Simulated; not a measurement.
# Cu: which phonons feel the volume

Copper (Cu) in the cubic space group Fm3̄m, a = 3.518 Å. Phonons computed with LDA by linear response on a 4 × 4 × 4 mesh of wavevectors (a plane-wave cutoff of 420 eV and 20 × 20 × 20 k-points).

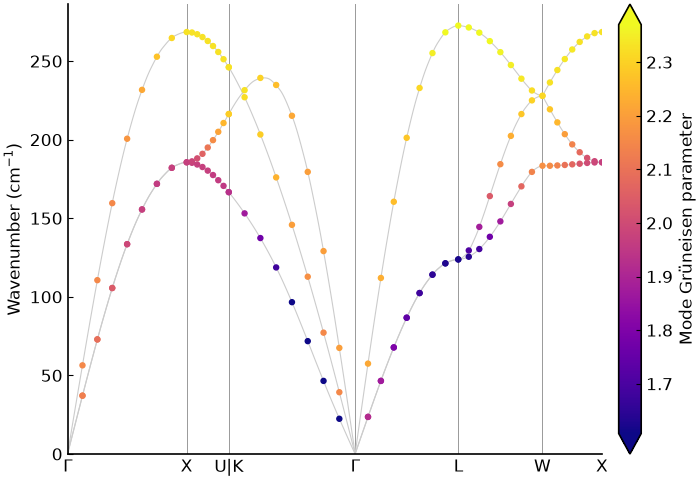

The Grüneisen parameter of a mode, −d ln ω / d ln V, tells how its frequency responds to a change of volume; here it comes from phonons at 98.5 and 101.5 % of the volume. Apart from Γ itself it runs on this path from 1.57 (between Γ and K, about 37 % of the way from Γ, 71.8 cm⁻¹) to 2.38 (at L, 273 cm⁻¹). All the modes shown soften when the crystal expands.

Cost of the run (DFPT phonons, LDA, Cu, 1 atom, k-mesh 20×20×20, cutoff 420 eV, q-mesh 4×4×4): 92 s of wall time on 8 threads of Arm Neoverse V1, shared host.
